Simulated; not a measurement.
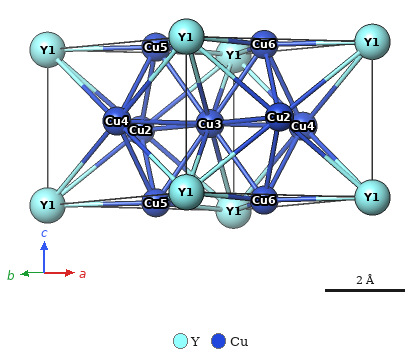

Figure 1. The input geometry (ball-and-stick view of the cell of the calculation, seen at an oblique angle; atoms are numbered from 1 in the order of the input). An atom can appear more than once, as a periodic image.

## Geometry relaxation of YCu₅ (part 1 of 2)

YCu₅ (P6/mmm, 6 atoms in the cell), computed with DFT r2SCAN, scalar-relativistic, plane waves, PAW, no spin polarisation.

The structure derives from an entry of the Crystallography Open Database. It belongs to a series of runs on one base structure; here: volume × 0.97, shape and atoms relaxed. Figures and captions count atoms from 1; the log counts them from 0 in places.

## Input file
```yaml
crystal:
  lattice:
    - [4.9439356173, 0.0, 0.0]
    - [-2.4719678086, 4.2815738393, 0.0]
    - [0.0, 0.0, 3.9975236983]
  atoms:
    - { symbol: "Y", position: [0.0, 0.0, 0.0] }
    - { symbol: Cu, position: [0.5, 0.0, 0.5] }
    - { symbol: Cu, position: [0.5, 0.5, 0.5] }
    - { symbol: Cu, position: [0.0, 0.5, 0.5] }
    - { symbol: Cu, position: [0.3333333333, 0.6666666667, 0.0] }
    - { symbol: Cu, position: [0.6666666667, 0.3333333333, 0.0] }
basis:
  ecutwfc: 500
kpoints:
  mp_grid: { grid: [12, 12, 10] }
hamiltonian:
  xc: r2scan
scf:
  occupations: { method: gaussian, width: 0.1 }
output:
  forces: true
  stress: true
  eigenvalues: true
relax:
  adjacent_minimum: "off"
  f_tol: 0.01
  max_steps: 30
  cell: { stress_tol: 0.1, fix: [volume] }
```

Hardware: 1 thread of Arm Neoverse V1, 24 GiB of memory available, shared host.

Command:
```bash
dft run input.yaml --threads 1 --pin off --max-ram 2560MiB --backend cpu --events-out ev --progress --plain --runs-dir out
```

## What the program printed
```
Engine: dft, aarch64-unknown-linux-gnu
Pseudopotentials: kind: paw
Pseudopotential: Y, paw, valence charge 11, recommended cutoff 500 eV (meta_gga), Y.paw
Pseudopotential: Cu, paw, valence charge 19, recommended cutoff 500 eV (meta_gga), Cu.paw
Functional definition: r2SCAN
  parameter k0 = 0.174
  parameter k1 = 0.065
  parameter a1 = 4.9479
  exchange = r2scan_x(k0 = k0, k1 = k1, a1 = a1)
  correlation = r2scan_c
Crystal: 6 atoms, lattice volume = 84.619 Å³
Basis set: ecut = 500 eV, 2133 PW (Γ), exchange–correlation on 160×160×120 points (64 copies of the dense FFT grid, shifted against one another)
Bands: 64, of which v1, the nominal top of the filled ones, is band 53 counted from 1 (52 counted from 0)
Symmetry: 24 space group operations
Space group: P6/mmm (ITA 191), of the structure as read, at distance tolerance 4.4e-5 Å
k-points: 114 of 1440
Non-local potential: Y, projectors of the file, l = 0: 3, l = 1: 2, l = 2: 2, l = 3: 1
Non-local potential: Cu, projectors of the file, l = 0: 3, l = 1: 2, l = 2: 3, l = 3: 1
PAW form: soft (Blöchl's): semilocal exchange-correlation on the pseudo side does not see the compensation charge
PAW frozen core: Y, regenerated for the run's functional (the file was generated under x = pbe(κ = 0.804, μ = 0.2195149727645171), c = pbe(β = 0.06672455060314922))
PAW frozen core: Cu, regenerated for the run's functional (the file was generated under x = pbe(κ = 0.804, μ = 0.2195149727645171), c = pbe(β = 0.06672455060314922))
PAW one-centre angular grid: Y, 590 points (default); XC on 160 Gauss nodes
PAW one-centre angular grid: Cu, 590 points (default); XC on 160 Gauss nodes
Initial density: superposition of atomic densities (neutral atoms: chi_scale 0, normalization atom), corrected by the library's trained network
Initial wavefunctions: pseudopotential atomic-orbital guess
Functional: x = r2scan, c = r2scan; τ floored in thin density (d = 2e-4 eV/Å³)
SCF iter   1: F=—  HF=-37017.196585 eV  |F-HF|=—  |Δ(HF+E_count)|=         —  Δρ=4.05e-2  dr2=1.03e0  dr2_τ=1.06e-2  ethr=1.77e-3  ⟨swp⟩=5.1  Hψ=21713  notcnv=0  defer=202
preconditioner: auto → Kerker (q_TF=auto, 2.833 Å⁻¹)  [metal: Δε(μ)=0.001 eV  Ē_g=10.343 eV  σ=0.100 eV  W_gap=0.00  n_scr=26 (ndim 8)  ℏωp=32.3 eV  f_vac=0.000  D(μ)=2.50/eV (n_scr^D=20)]
SCF iter   2: F=—  HF=-37017.163351 eV  |F-HF|=—  |Δ(HF+E_count)|=   3.32e-2  Δρ=2.00e-2  dr2=1.53e-1  dr2_τ=8.47e-3  ethr=9.68e-4  ⟨swp⟩=2.0  Hψ=12309  notcnv=0  defer=503
SCF iter   3: F=—  HF=-37017.090825 eV  |F-HF|=—  |Δ(HF+E_count)|=   7.25e-2  Δρ=9.85e-3  dr2=1.15e-1  dr2_τ=2.64e-4  ethr=1.45e-4  ⟨swp⟩=2.0  Hψ=13067  notcnv=0  defer=503
SCF iter   4: F=—  HF=-37017.070409 eV  |F-HF|=—  |Δ(HF+E_count)|=   2.04e-2  Δρ=4.29e-3  dr2=1.75e-2  dr2_τ=2.05e-4  ethr=1.08e-4  ⟨swp⟩=1.1  Hψ=8472  notcnv=0  defer=499
SCF iter   5: F=—  HF=-37017.069681 eV  |F-HF|=—  |Δ(HF+E_count)|=   7.28e-4  Δρ=3.52e-3  dr2=8.09e-3  dr2_τ=1.08e-4  ethr=1.65e-5  ⟨swp⟩=2.0  Hψ=10037  notcnv=0  defer=499
SCF iter   6: F=—  HF=-37017.070319 eV  |F-HF|=—  |Δ(HF+E_count)|=   6.38e-4  Δρ=1.31e-3  dr2=3.10e-3  dr2_τ=2.44e-5  ethr=7.63e-6  ⟨swp⟩=2.0  Hψ=9863  notcnv=0  defer=499
SCF iter   7: F=—  HF=-37017.069841 eV  |F-HF|=—  |Δ(HF+E_count)|=   4.77e-4  Δρ=4.12e-4  dr2=7.02e-5  dr2_τ=4.86e-6  ethr=2.92e-6  ⟨swp⟩=2.0  Hψ=10076  notcnv=0  defer=499
SCF iter   8: F=—  HF=-37017.070020 eV  |F-HF|=—  |Δ(HF+E_count)|=   1.78e-4  Δρ=1.40e-4  dr2=2.53e-5  dr2_τ=1.76e-7  ethr=6.62e-8  ⟨swp⟩=2.0  Hψ=12888  notcnv=0  defer=499
SCF iter   9: F=—  HF=-37017.070031 eV  |F-HF|=—  |Δ(HF+E_count)|=   1.09e-5  Δρ=6.57e-5  dr2=5.94e-6  dr2_τ=2.87e-8  ethr=2.39e-8  ⟨swp⟩=2.0  Hψ=10531  notcnv=0  defer=499
SCF iter  10: F=—  HF=-37017.070033 eV  |F-HF|=—  |Δ(HF+E_count)|=   2.30e-6  Δρ=1.89e-5  dr2=2.99e-7  dr2_τ=1.02e-8  ethr=5.61e-9  ⟨swp⟩=2.0  Hψ=10567  notcnv=0  defer=499
SCF iter  11: F=-37017.070033 eV  HF=-37017.070033 eV  |F-HF|=1.04e-8  |Δ(HF+E_count)|=   1.21e-7  Δρ=7.67e-6  dr2=3.13e-8  dr2_τ=8.86e-10  ethr=9.43e-11  ⟨swp⟩=9.0  Hψ=29539  notcnv=0
SCF 1 converged in 11 iterations: F = -37017.070033 eV  dr2 = 3.13e-8
  greatest PAW one-centre occupation: 1.000 electrons in one spin orbital (limit 2), on the Cu atom at site 3 (counted from 0), in its partial waves of l = 0
relax step   1: F+E_penalty+E_count = -37017.07003302 eV  Δ(F+E_penalty+E_count) = +0.000e0 eV  max|allowed force component| = 1.426e-17 eV/Å  Δτ_max = 0.0000 Å  P = +4.028 GPa  Ω = 84.619 Å³  fix = [volume]  reactions: volume +4.028 GPa  (11 SCF iters, dr2 threshold 1.00e-7 eV, accepted)
Initial density: handed on by an earlier stage of this run
Initial wavefunctions: those handed on with the density
iter 1 solved again at ethr=2.31e-9 eV; its pass at ethr=3.10e-3 eV (dr2=2.45e-6 eV) is discarded
SCF iter   1: F=—  HF=-37017.070065 eV  |F-HF|=—  |Δ(HF+E_count)|=         —  Δρ=6.06e-5  dr2=2.08e-6  dr2_τ=4.59e-5  ethr=2.31e-9  ⟨swp⟩=3.0  Hψ=32862  notcnv=0
preconditioner: auto → Kerker (q_TF=auto, 2.833 Å⁻¹)  [metal: Δε(μ)=0.015 eV  Ē_g=10.061 eV  σ=0.100 eV  W_gap=0.08  n_scr=26 (ndim 8)  ℏωp=32.3 eV  f_vac=0.000  D(μ)=2.97/eV (n_scr^D=20)]
SCF iter   2: F=—  HF=-37017.070128 eV  |F-HF|=—  |Δ(HF+E_count)|=   6.29e-5  Δρ=3.54e-5  dr2=7.41e-7  dr2_τ=3.94e-8  ethr=1.96e-9  ⟨swp⟩=2.4  Hψ=13633  notcnv=0
SCF iter   3: F=—  HF=-37017.070128 eV  |F-HF|=—  |Δ(HF+E_count)|=   1.06e-7  Δρ=2.22e-5  dr2=3.58e-7  dr2_τ=4.95e-9  ethr=6.99e-10  ⟨swp⟩=2.0  Hψ=9886  notcnv=0
SCF iter   4: F=—  HF=-37017.070128 eV  |F-HF|=—  |Δ(HF+E_count)|=   9.27e-8  Δρ=2.30e-5  dr2=2.89e-7  dr2_τ=3.73e-9  ethr=3.38e-10  ⟨swp⟩=2.0  Hψ=10475  notcnv=0
SCF iter   5: F=-37017.070128 eV  HF=-37017.070128 eV  |F-HF|=3.56e-8  |Δ(HF+E_count)|=   1.07e-8  Δρ=1.03e-5  dr2=5.25e-8  dr2_τ=7.65e-10  ethr=1.13e-10  ⟨swp⟩=3.0  Hψ=27643  notcnv=0
SCF 2 converged in 5 iterations: F = -37017.070128 eV  dr2 = 5.25e-8
relax step   2: F+E_penalty+E_count = -37017.07012780 eV  Δ(F+E_penalty+E_count) = -9.478e-5 eV  max|allowed force component| = 4.433e-17 eV/Å  Δτ_max = 0.0000 Å  P = +4.020 GPa  Ω = 84.619 Å³  energy of the carried Pulay correction = +1.832e-6 eV  fix = [volume]  reactions: volume +4.020 GPa  (5 SCF iters, dr2 threshold 1.19e-7 eV, accepted)
iter 1 solved again at ethr=6.18e-9 eV; its pass at ethr=3.10e-3 eV (dr2=6.55e-6 eV) is discarded
SCF iter   1: F=—  HF=-37017.070024 eV  |F-HF|=—  |Δ(HF+E_count)|=         —  Δρ=9.91e-5  dr2=5.61e-6  dr2_τ=1.19e-4  ethr=6.18e-9  ⟨swp⟩=3.0  Hψ=32712  notcnv=0
preconditioner: auto → Kerker (q_TF=auto, 2.833 Å⁻¹)  [metal: Δε(μ)=0.020 eV  Ē_g=10.062 eV  σ=0.100 eV  W_gap=0.11  n_scr=26 (ndim 8)  ℏωp=32.3 eV  f_vac=0.000  D(μ)=2.99/eV (n_scr^D=20)]
SCF iter   2: F=—  HF=-37017.070187 eV  |F-HF|=—  |Δ(HF+E_count)|=   1.64e-4  Δρ=5.71e-5  dr2=1.95e-6  dr2_τ=1.02e-7  ethr=5.29e-9  ⟨swp⟩=2.4  Hψ=13543  notcnv=0
SCF iter   3: F=—  HF=-37017.070188 eV  |F-HF|=—  |Δ(HF+E_count)|=   3.25e-7  Δρ=3.46e-5  dr2=9.40e-7  dr2_τ=1.27e-8  ethr=1.84e-9  ⟨swp⟩=2.5  Hψ=10344  notcnv=0
SCF iter   4: F=—  HF=-37017.070188 eV  |F-HF|=—  |Δ(HF+E_count)|=   5.56e-7  Δρ=5.42e-5  dr2=1.34e-6  dr2_τ=1.56e-8  ethr=8.87e-10  ⟨swp⟩=2.0  Hψ=10625  notcnv=0
SCF iter   5: F=-37017.070188 eV  HF=-37017.070188 eV  |F-HF|=2.08e-8  |Δ(HF+E_count)|=   2.71e-7  Δρ=6.89e-6  dr2=3.49e-8  dr2_τ=1.01e-9  ethr=4.29e-11  ⟨swp⟩=3.2  Hψ=30115  notcnv=0
SCF 3 converged in 5 iterations: F = -37017.070188 eV  dr2 = 3.49e-8
  greatest PAW one-centre occupation: 1.000 electrons in one spin orbital (limit 2), on the Cu atom at site 2 (counted from 0), in its partial waves of l = 0
relax step   3: F+E_penalty+E_count = -37017.07018807 eV  Δ(F+E_penalty+E_count) = -6.027e-5 eV  max|allowed force component| = 1.850e-17 eV/Å  Δτ_max = 0.0000 Å  P = +4.007 GPa  Ω = 84.619 Å³  energy of the carried Pulay correction = +4.778e-6 eV  fix = [volume]  reactions: volume +4.007 GPa  (5 SCF iters, dr2 threshold 4.54e-8 eV, accepted)
Initial wavefunctions: pseudopotential atomic-orbital guess (no wavefunctions were taken with the density)
iter 1 solved again at ethr=6.18e-9 eV; its pass at ethr=3.10e-3 eV (dr2=6.55e-6 eV) is discarded
SCF iter   1: F=—  HF=-37017.070166 eV  |F-HF|=—  |Δ(HF+E_count)|=         —  Δρ=4.74e-5  dr2=6.45e-8  dr2_τ=9.23e-9  ethr=6.18e-9  ⟨swp⟩=4.0  Hψ=45820  notcnv=0
preconditioner: auto → Kerker (q_TF=auto, 2.833 Å⁻¹)  [metal: Δε(μ)=0.021 eV  Ē_g=10.062 eV  σ=0.100 eV  W_gap=0.12  n_scr=26 (ndim 8)  ℏωp=32.3 eV  f_vac=0.000  D(μ)=2.99/eV (n_scr^D=20)]
SCF iter   2: F=—  HF=-37017.070176 eV  |F-HF|=—  |Δ(HF+E_count)|=   9.92e-6  Δρ=2.43e-5  dr2=3.50e-8  dr2_τ=2.30e-7  ethr=6.09e-11  ⟨swp⟩=2.0  Hψ=11217  notcnv=0
SCF iter   3: F=—  HF=-37017.070181 eV  |F-HF|=—  |Δ(HF+E_count)|=   5.93e-6  Δρ=9.31e-6  dr2=1.87e-8  dr2_τ=2.24e-8  ethr=3.30e-11  ⟨swp⟩=2.0  Hψ=10933  notcnv=0
SCF iter   4: F=—  HF=-37017.070182 eV  |F-HF|=—  |Δ(HF+E_count)|=   5.94e-7  Δρ=2.69e-6  dr2=4.72e-9  dr2_τ=1.62e-9  ethr=1.77e-11  ⟨swp⟩=2.0  Hψ=10928  notcnv=0
SCF iter   5: F=—  HF=-37017.070182 eV  |F-HF|=—  |Δ(HF+E_count)|=   4.70e-8  Δρ=1.09e-6  dr2=1.06e-9  dr2_τ=4.80e-11  ethr=4.45e-12  ⟨swp⟩=2.0  Hψ=10917  notcnv=0
SCF iter   6: F=—  HF=-37017.070182 eV  |F-HF|=—  |Δ(HF+E_count)|=   1.55e-9  Δρ=1.02e-6  dr2=8.40e-10  dr2_τ=1.21e-11  ethr=1.00e-12  ⟨swp⟩=2.0  Hψ=10926  notcnv=0
SCF iter   7: F=-37017.070182 eV  HF=-37017.070182 eV  |F-HF|=9.02e-10  |Δ(HF+E_count)|=  7.06e-10  Δρ=4.31e-7  dr2=1.88e-10  dr2_τ=3.40e-11  ethr=1.00e-12  ⟨swp⟩=2.8  Hψ=25071  notcnv=0
SCF 4 converged in 7 iterations: F = -37017.070182 eV  dr2 = 1.88e-10
relax step   4: F+E_penalty+E_count = -37017.07018211 eV  Δ(F+E_penalty+E_count) = +5.961e-6 eV  max|allowed force component| = 1.619e-17 eV/Å  Δτ_max = 0.0000 Å  P = +4.007 GPa  Ω = 84.619 Å³  fix = [volume]  reactions: volume +4.007 GPa  stress off target by 1.52e-3 GPa on what of the cell is left free  SCF on the basis re-selected at this cell (its energy is not comparable with the rows above)  (7 SCF iters)
```

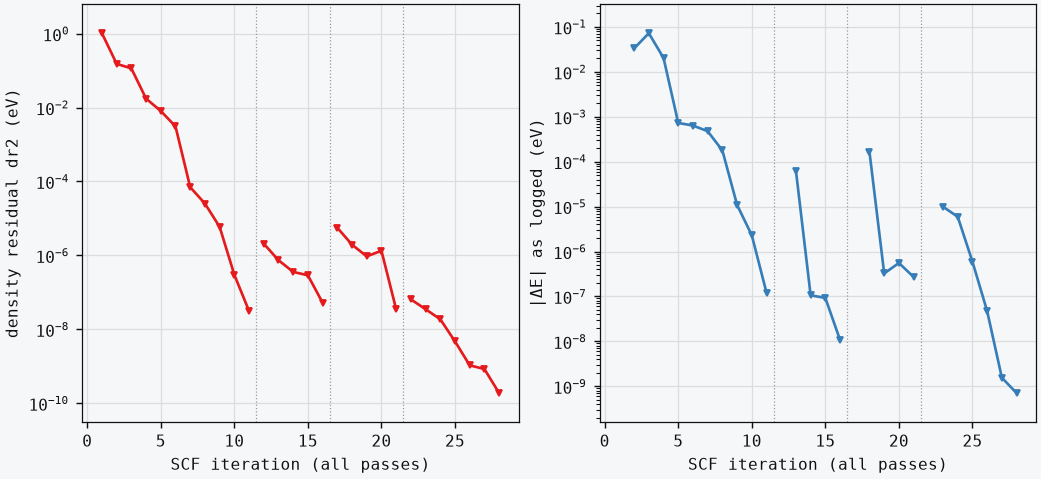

Figure 2. Convergence of the self-consistent field: density residual dr2 and size of the energy change against the SCF iteration. The dotted lines part the SCF passes of the relaxation: geometry steps, rejected trials and re-solves on a re-selected basis. The passes take 11, 5, 5 and 7 iterations.

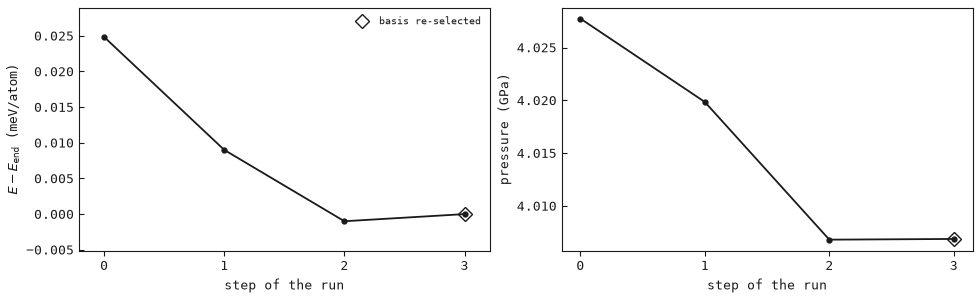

Figure 3. Progress of the relaxation, step by step (the first geometry is step 0 here and step 1 in the log). After 2 geometry steps the energy has fallen by next to nothing (0.0 meV per atom). All forces vanish by symmetry, so only the cell relaxes. The pressure goes from 4.03 to 4.01 GPa. No atom moves by more than 0.005 Å relative to the cell. The space group stays P6/mmm (No. 191). A last SCF at the same geometry on a re-selected plane-wave basis shifts the energy by +0.0 meV per atom. (Atoms are counted from 1 in the order of the input.)

The r2SCAN fixed-volume relaxation behind this (6 atoms in its input) took 5.5 min of wall time on one thread of Arm Neoverse V1. The machine was shared with other jobs. The program was a development build.
